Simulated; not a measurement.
# Bilayer T-MgI2: surface electronic structure, part 3 of 4

Aim: the bands that angle-resolved photoemission would see on bilayer T-MgI2, and the vacuum level. Spin–orbit coupling is left out of the bands unless a step names it.

DFT, PBEsol, plane-wave PAW, default files, scalar-relativistic.

So far, gap on the k-mesh (eV): step 2 (relaxation) 3.61; step 3 (layer-resolved bands, DOS and potential) 3.61.

**4. Field of 0.05 V/Å**

A field of 0.05 V/Å is put across the sheets, as a gate would, with the atoms held; the dipole correction keeps the images out.

Input file input.yaml:

```yaml
crystal:
  lattice:
    - [4.1400000002, 0.0, 0.0]
    - [-2.0700000001, 3.5853451718, 0.0]
    - [0.0, 0.0, 25.32]
  atoms:
    - { symbol: I, position: [0.3333333333, 0.6666666667, 0.6928535987] }
    - { symbol: Mg, position: [0.0, 0.0, 0.6277440129] }
    - { symbol: I, position: [0.6666666667, 0.3333333333, 0.5628321556] }
    - { symbol: I, position: [0.3333333333, 0.6666666667, 0.4371678444] }
    - { symbol: Mg, position: [0.0, 0.0, 0.3722559871] }
    - { symbol: I, position: [0.6666666667, 0.3333333333, 0.3071464013] }
kpoints:
  mp_grid: { grid: [6, 6, 1] }
  band_path:
    path:
      - [0.3333333333333, 0.3333333333333, 0.0]
      - [0.0, 0.0, 0.0]
      - [0.5, 0.0, 0.0]
      - [0.3333333333333, 0.3333333333333, 0.0]
    npoints: 16
scf:
  occupations: { method: fermi_dirac, width: 0.02 }
  n_extra_bands: 12
hamiltonian:
  xc: pbesol
  pseudopotentials: { kind: paw }
output:
  forces: true
  write_potential: true
  volumetric_format: []
  fatbands: true
efield:
  axis: 3
  dipole_correction: true
  amplitude: 0.05
```

The run is started by

```sh
dft run input.yaml --threads 4 --pin off --max-ram 11264MiB --backend cpu --events-out ev --progress --plain --runs-dir out
```

Numbers of over 12 decimals in the logs are rounded to 6 here.

Log:

```text
[...]
Crystal: 6 atoms, lattice volume = 375.833 Å³
Basis set: ecut = 420 eV, 7225 PW (Γ), exchange–correlation on 60×60×360 points (8 copies of the dense FFT grid, shifted against one another)
Bands: 56, of which v1, the nominal top of the filled ones, is band 44 counted from 1 (43 counted from 0)
Symmetry: 6 space group operations
k-points: 7 of 36 (time reversal used)
[...]
SCF iter   1: F=—  HF=-33559.895569 eV  |F-HF|=—  |Δ(HF+E_count)|=         —  Δρ=1.21e-2  dr2=9.77e-1  ethr=1.19e-3  p=0.049 e·Å  D=2.37e-2 V/Å  ΔV_dip=-0.60 eV  dr2_dipole=2.84e-4  V_vac-E_F(+/−)=5.07/4.57 eV  ⟨swp⟩=3.1  Hψ=2664  notcnv=0
efield: sawtooth ramp at fractional position 0.9500 (placed from the atoms, in the widest stretch of the axis that holds none; the zero of the levels goes with the place), width 0.1000; the density the first Hamiltonian is built on has a dipole p = 0.049 e·Å; the dipole correction subtracts the counter field D = 2.37e-2 V/Å, which shifts the + side's vacuum level by -0.60 eV against the − side's; the planar-averaged density in the ramp window peaks in size at 8.5e-6 e/Å³
[...]
SCF iter   2: F=—  HF=-33559.638004 eV  |F-HF|=—  |Δ(HF+E_count)|=   2.58e-1  Δρ=6.26e-3  dr2=2.04e-1  ethr=1.11e-3  p=0.041 e·Å  D=1.96e-2 V/Å  ΔV_dip=-0.50 eV  dr2_dipole=2.02e-5  V_vac-E_F(+/−)=5.06/4.44 eV  ⟨swp⟩=3.7  Hψ=586  notcnv=0
[...]
SCF iter   8: F=-33559.596060 eV  HF=-33559.596060 eV  |F-HF|=3.97e-8  |Δ(HF+E_count)|=   9.56e-7  Δρ=3.63e-6  dr2=7.55e-8  ethr=1.14e-10  p=0.042 e·Å  D=2.02e-2 V/Å  ΔV_dip=-0.51 eV  dr2_dipole=3.05e-9  V_vac-E_F(+/−)=4.89/4.29 eV  ⟨swp⟩=18.4  Hψ=3111  notcnv=0
SCF 1 converged in 8 iterations: F = -33559.596060 eV  dr2 = 7.55e-8
[...]
efield: sawtooth ramp at fractional position 0.9500 (kept from the solve that this one continues, or follows in the run), width 0.1000; the density the first Hamiltonian is built on has a dipole p = 0.042 e·Å; the dipole correction subtracts the counter field D = 2.02e-2 V/Å, which shifts the + side's vacuum level by -0.51 eV against the − side's; the planar-averaged density in the ramp window peaks in size at 8.4e-6 e/Å³
SCF converged after 8 iterations
Free energy (F): -33559.596060 eV
[...]
Internal energy: -33559.596060 eV  (E = F + TS)
E sigma→0 (E₀):  -33559.596060 eV
Fermi energy:    1.477836 eV
Dipole field:    D = 0.020215 V/Å  (p = 0.041987 e·Å, saw-weighted, corrected)
Work function:   not extracted (applied field tilts the vacuum); planar V_es + V_field profile in the machine report
Levels:          The Fermi level and band energies are counted from a zero that moves with the ramp; work functions are not
[...]
--- Forces (eV/Å), atoms counted from 1 ---
  atom   1  I      0.00000000     0.00000000     0.07348148
  atom   2  Mg     0.00000000     0.00000000     0.05705004
  atom   3  I      0.00000000    -0.00000000     0.03271429
  atom   4  I      0.00000000     0.00000000    -0.05180124
  atom   5  Mg    -0.00000000     0.00000000    -0.01826189
  atom   6  I     -0.00000000    -0.00000000    -0.09318480
  max |Σ_I F_I| component: 2.13e-6 eV/Å
--- Band table (eV; the first three rows and the last of 7) ---
  k-point 0: bands = [... 40 lower, -0.4174, -0.4174, -0.3099, -0.3099, 3.6040, 4.1525, 4.4064, 4.5125, ... 8 higher]
  k-point 1: bands = [... 40 lower, -0.9135, -0.5261, -0.3720, -0.3715, 4.3339, 4.5080, 5.0751, 5.2697, ... 8 higher]
  k-point 2: bands = [... 40 lower, -0.9719, -0.7984, -0.6924, -0.5920, 3.6027, 3.8523, 4.8749, 5.2492, ... 8 higher]
  k-point 6: bands = [... 40 lower, -1.3930, -1.3753, -0.8478, -0.8318, 3.8052, 4.4871, 5.7959, 5.8207, ... 8 higher]
```

Wall time 34 s (4 threads of Arm Neoverse V1, shared host); peak memory 1 GiB; 2.3 min of CPU time.

This step gave:

| Item | Value |
| --- | --- |
| free energy | -33559.5961 eV |
| Fermi energy | 1.478 eV |
| symmetry operations | 6 |
| gap on the k-mesh | 3.579 eV |
| gap on the path | 3.579 eV |
| least direct gap on the path | 3.914 eV |
| valence top on path | 0 eV |
| dipole of the cell along the normal | 0.042 e*A |

Electronic bands along the path, in eV, zero at the valence-band maximum; v1 is the highest filled band, c1 the lowest empty one:

```csv
point,v4,v3,v2,v1,c1,c2
K,-1.08,-1.06,-0.54,-0.52,4.12,4.80
Γ,-0.11,-0.11,0.00,0.00,3.91,4.46
M,-0.78,-0.67,-0.62,-0.40,3.58,3.66
K,-1.08,-1.06,-0.54,-0.52,4.12,4.80
```

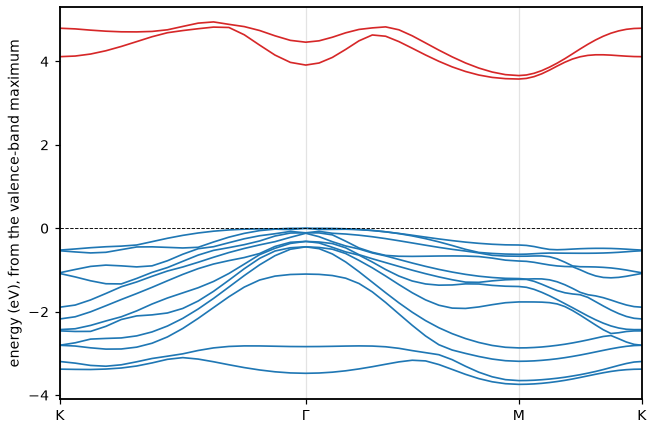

Electronic bands along the path; lines of filled and empty bands in two colours.

The two runs compared:

```csv
quantity,this run,base run,difference
gap on the k-mesh (eV),3.5789,3.6123,-0.0334
```

The two runs differ clearly in the gap on the k-mesh: 3.58 eV against 3.61 eV.

**5. Field of 0.1 V/Å**

A field of 0.1 V/Å is put across the sheets, as a gate would, with the atoms held; the dipole correction keeps the images out.

input.yaml: that of step 4 with these lines changed.

```diff
@@ -35,2 +35,2 @@
   dipole_correction: true
-  amplitude: 0.05
+  amplitude: 0.1
```

Log:

```text
[...]
Crystal: 6 atoms, lattice volume = 375.833 Å³
Basis set: ecut = 420 eV, 7225 PW (Γ), exchange–correlation on 60×60×360 points (8 copies of the dense FFT grid, shifted against one another)
Bands: 56, of which v1, the nominal top of the filled ones, is band 44 counted from 1 (43 counted from 0)
Symmetry: 6 space group operations
k-points: 7 of 36 (time reversal used)
[...]
SCF iter   9: F=-33559.599203 eV  HF=-33559.599203 eV  |F-HF|=2.37e-8  |Δ(HF+E_count)|=   6.63e-8  Δρ=1.40e-6  dr2=3.51e-8  ethr=1.14e-10  p=0.084 e·Å  D=4.03e-2 V/Å  ΔV_dip=-1.02 eV  dr2_dipole=1.65e-10  V_vac-E_F(+/−)=5.17/3.98 eV  ⟨swp⟩=11.7  Hψ=2474  notcnv=0
SCF 1 converged in 9 iterations: F = -33559.599203 eV  dr2 = 3.51e-8
[...]
SCF converged after 9 iterations
Free energy (F): -33559.599203 eV
[...]
Internal energy: -33559.599203 eV  (E = F + TS)
E sigma→0 (E₀):  -33559.599203 eV
Fermi energy:    1.475776 eV
Dipole field:    D = 0.040356 V/Å  (p = 0.083819 e·Å, saw-weighted, corrected)
Work function:   not extracted (applied field tilts the vacuum); planar V_es + V_field profile in the machine report
[...]
--- Forces (eV/Å), atoms counted from 1 ---
  atom   1  I      0.00000000     0.00000000     0.06382690
  atom   2  Mg     0.00000000     0.00000000     0.07655387
  atom   3  I      0.00000000    -0.00000000     0.02291299
  atom   4  I      0.00000000     0.00000000    -0.06099918
  atom   5  Mg    -0.00000000     0.00000000     0.00083029
  atom   6  I     -0.00000000    -0.00000000    -0.10311392
  max |Σ_I F_I| component: 1.09e-5 eV/Å
--- Band table (eV; the first three rows and the last of 7) ---
  k-point 0: bands = [... 40 lower, -0.4399, -0.4257, -0.2796, -0.2796, 3.5939, 4.1549, 4.3863, 4.5375, ... 8 higher]
  k-point 1: bands = [... 40 lower, -0.8984, -0.5452, -0.3681, -0.3491, 4.3119, 4.5265, 5.0435, 5.2909, ... 8 higher]
  k-point 2: bands = [... 40 lower, -0.9778, -0.8136, -0.6833, -0.5747, 3.5883, 3.8654, 4.8648, 5.2514, ... 8 higher]
  k-point 6: bands = [... 40 lower, -1.4081, -1.3728, -0.8492, -0.8172, 3.7993, 4.4919, 5.7781, 5.8274, ... 8 higher]
```

The job ended after 35 s (4 threads; peak memory 1 GiB; 2.3 min of CPU time).

Numbers from this step:

```
free energy                         : -33559.5992 eV
Fermi energy                        : 1.476 eV
gap on the k-mesh                   : 3.516 eV
gap on the path                     : 3.516 eV
least direct gap on the path        : 3.873 eV
dipole of the cell along the normal : 0.084 e*A
```

Electronic bands along the path, in eV, zero at the valence-band maximum; v1 is the highest filled band, c1 the lowest empty one:

```csv
point,v4,v3,v2,v1,c1,c2
K,-1.13,-1.09,-0.57,-0.54,4.08,4.77
Γ,-0.16,-0.15,0.00,0.00,3.87,4.43
M,-0.83,-0.68,-0.67,-0.41,3.52,3.66
K,-1.13,-1.09,-0.57,-0.54,4.08,4.77
```

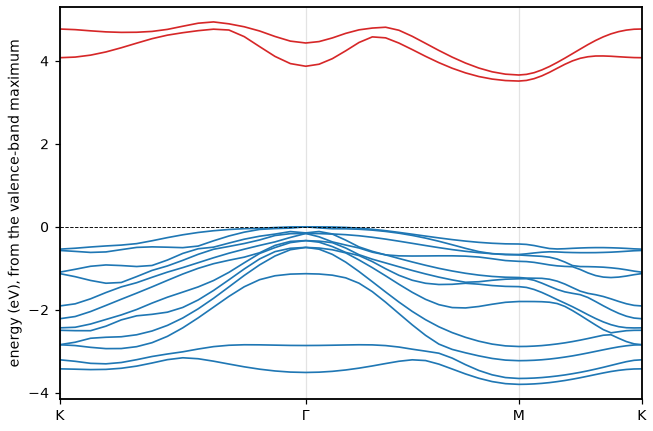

Electronic bands along the path; lines of filled and empty bands in two colours.

Side by side:

```csv
quantity,this run,base run,difference
gap on the k-mesh (eV),3.5164,3.6123,-0.0959
```

The two runs differ clearly in the gap on the k-mesh: 3.52 eV against 3.61 eV.

**6. Field of 0.2 V/Å**

A field of 0.2 V/Å is put across the sheets, as a gate would, with the atoms held; the dipole correction keeps the images out.

input.yaml: that of step 5 with these lines changed.

```diff
@@ -35,2 +35,2 @@
   dipole_correction: true
-  amplitude: 0.1
+  amplitude: 0.2
```

Log:

```text
[...]
Crystal: 6 atoms, lattice volume = 375.833 Å³
Basis set: ecut = 420 eV, 7225 PW (Γ), exchange–correlation on 60×60×360 points (8 copies of the dense FFT grid, shifted against one another)
Bands: 56, of which v1, the nominal top of the filled ones, is band 44 counted from 1 (43 counted from 0)
Symmetry: 6 space group operations
k-points: 7 of 36 (time reversal used)
[...]
SCF iter   9: F=-33559.611773 eV  HF=-33559.611773 eV  |F-HF|=3.99e-9  |Δ(HF+E_count)|=   1.09e-8  Δρ=1.35e-6  dr2=1.95e-8  ethr=1.14e-10  p=0.168 e·Å  D=8.07e-2 V/Å  ΔV_dip=-2.04 eV  dr2_dipole=1.33e-10  V_vac-E_F(+/−)=5.74/3.35 eV  ⟨swp⟩=12.4  Hψ=2495  notcnv=0
SCF 1 converged in 9 iterations: F = -33559.611773 eV  dr2 = 1.95e-8
[...]
SCF converged after 9 iterations
Free energy (F): -33559.611773 eV
[...]
Internal energy: -33559.611773 eV  (E = F + TS)
E sigma→0 (E₀):  -33559.611773 eV
Fermi energy:    1.477215 eV
Dipole field:    D = 0.080712 V/Å  (p = 0.167638 e·Å, saw-weighted, corrected)
Work function:   not extracted (applied field tilts the vacuum); planar V_es + V_field profile in the machine report
[...]
--- Forces (eV/Å), atoms counted from 1 ---
  atom   1  I      0.00000000     0.00000000     0.04521943
  atom   2  Mg     0.00000000     0.00000000     0.11527539
  atom   3  I      0.00000000    -0.00000000     0.00308814
  atom   4  I      0.00000000     0.00000000    -0.07920949
  atom   5  Mg     0.00000000     0.00000000     0.03942175
  atom   6  I     -0.00000000    -0.00000000    -0.12377392
  max |Σ_I F_I| component: 2.13e-5 eV/Å
--- Band table (eV; the first three rows and the last of 7) ---
  k-point 0: bands = [... 40 lower, -0.4715, -0.4119, -0.2052, -0.2052, 3.5549, 4.1581, 4.3461, 4.6007, ... 8 higher]
  k-point 1: bands = [... 40 lower, -0.8600, -0.5932, -0.3526, -0.2862, 4.2465, 4.5761, 4.9425, 5.3265, ... 8 higher]
  k-point 2: bands = [... 40 lower, -0.9976, -0.8584, -0.6502, -0.5209, 3.5409, 3.9077, 4.8261, 5.2561, ... 8 higher]
  k-point 6: bands = [... 40 lower, -1.4494, -1.3791, -0.8401, -0.7760, 3.7766, 4.5103, 5.7327, 5.8291, ... 8 higher]
```

The job ended after 35 s (4 threads; peak memory 1 GiB; 2.3 min of CPU time).

Numbers from this step:

| Property | Result |
| --- | --- |
| free energy | -33559.6118 eV |
| Fermi energy | 1.477 eV |
| gap on the k-mesh | 3.372 eV |
| gap on the path | 3.372 eV |
| least direct gap on the path | 3.760 eV |
| dipole of the cell along the normal | 0.168 e*A |

The electronic bands at the labelled points (eV, zero at the valence-band maximum; v1 is the highest filled band, c1 the lowest empty one):

```csv
point,v4,v3,v2,v1,c1,c2
K,-1.24,-1.17,-0.64,-0.57,3.98,4.72
Γ,-0.27,-0.21,0.00,0.00,3.76,4.36
M,-0.95,-0.79,-0.69,-0.44,3.37,3.65
K,-1.24,-1.17,-0.64,-0.57,3.98,4.72
```

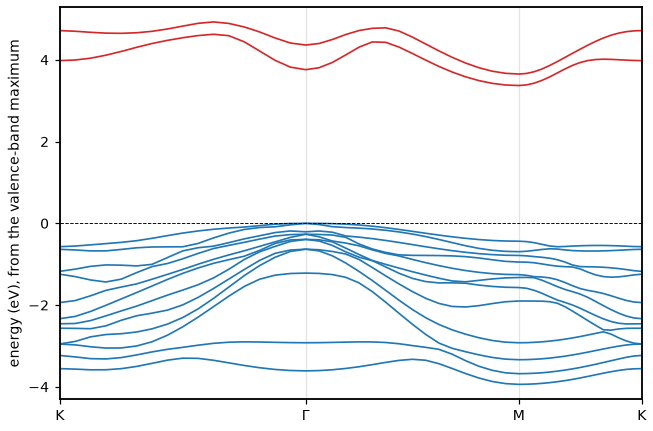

Electronic bands along the path; lines of filled and empty bands in two colours.

Side by side:

```csv
quantity,this run,base run,difference
gap on the k-mesh (eV),3.3720,3.6123,-0.240
```

One result that differs is the gap on the k-mesh, 3.37 eV against 3.61 eV.

**7. Field of 0.3 V/Å**

A field of 0.3 V/Å is put across the sheets, as a gate would, with the atoms held; the dipole correction keeps the images out.

input.yaml: that of step 6 with these lines changed.

```diff
@@ -35,2 +35,2 @@
   dipole_correction: true
-  amplitude: 0.2
+  amplitude: 0.3
```

Log:

```text
[...]
Crystal: 6 atoms, lattice volume = 375.833 Å³
Basis set: ecut = 420 eV, 7225 PW (Γ), exchange–correlation on 60×60×360 points (8 copies of the dense FFT grid, shifted against one another)
Bands: 56, of which v1, the nominal top of the filled ones, is band 44 counted from 1 (43 counted from 0)
Symmetry: 6 space group operations
k-points: 7 of 36 (time reversal used)
[...]
SCF iter   8: F=-33559.632728 eV  HF=-33559.632728 eV  |F-HF|=1.40e-8  |Δ(HF+E_count)|=   9.30e-7  Δρ=3.22e-6  dr2=8.70e-8  ethr=1.14e-10  p=0.251 e·Å  D=1.21e-1 V/Å  ΔV_dip=-3.07 eV  dr2_dipole=2.17e-9  V_vac-E_F(+/−)=6.30/2.72 eV  ⟨swp⟩=21.1  Hψ=3406  notcnv=0
SCF 1 converged in 8 iterations: F = -33559.632728 eV  dr2 = 8.70e-8
[...]
SCF converged after 8 iterations
Free energy (F): -33559.632728 eV
[...]
Internal energy: -33559.632728 eV  (E = F + TS)
E sigma→0 (E₀):  -33559.632728 eV
Fermi energy:    1.480981 eV
Dipole field:    D = 0.121121 V/Å  (p = 0.251567 e·Å, saw-weighted, corrected)
Work function:   not extracted (applied field tilts the vacuum); planar V_es + V_field profile in the machine report
[...]
--- Forces (eV/Å), atoms counted from 1 ---
  atom   1  I      0.00000000     0.00000000     0.02722083
  atom   2  Mg     0.00000000     0.00000000     0.15413368
  atom   3  I      0.00000000    -0.00000000    -0.01730077
  atom   4  I      0.00000000     0.00000000    -0.09680406
  atom   5  Mg     0.00000000     0.00000000     0.07787600
  atom   6  I     -0.00000000    -0.00000000    -0.14510554
  max |Σ_I F_I| component: 2.01e-5 eV/Å
--- Band table (eV; the first three rows and the last of 7) ---
  k-point 0: bands = [... 40 lower, -0.4571, -0.3898, -0.1245, -0.1245, 3.4937, 4.1451, 4.3255, 4.6700, ... 8 higher]
  k-point 1: bands = [... 40 lower, -0.8311, -0.6326, -0.3281, -0.2141, 4.1653, 4.6176, 4.7961, 5.1993, ... 8 higher]
  k-point 2: bands = [... 40 lower, -1.0211, -0.9068, -0.6041, -0.4553, 3.4800, 3.9596, 4.7663, 5.2525, ... 8 higher]
  k-point 6: bands = [... 40 lower, -1.5022, -1.3973, -0.8185, -0.7223, 3.7411, 4.5385, 5.6753, 5.8156, ... 8 higher]
```

The job ended after 35 s (4 threads; peak memory 1 GiB).

Numbers from this step:

* free energy: -33559.6327 eV
* Fermi energy: 1.481 eV
* gap on the k-mesh: 3.218 eV
* gap on the path: 3.218 eV
* least direct gap on the path: 3.618 eV
* dipole of the cell along the normal: 0.251 e*A

[end of part 3 of 4]

[Logs are printed without paths, hosts, clocks, repeated set-up lines and the standing remarks that a program may print on its own settings, such as how far it seeks lower states.]

[Hosts, paths, dates, database ids (printed as entryN), source tags and the programs' standing remarks are cut or masked in the printed files.]

[Maps of the electrostatic potential energy from the program leave out the sawtooth potential of an applied field or a dipole correction, so their vacuum need not be flat; work functions include it.]
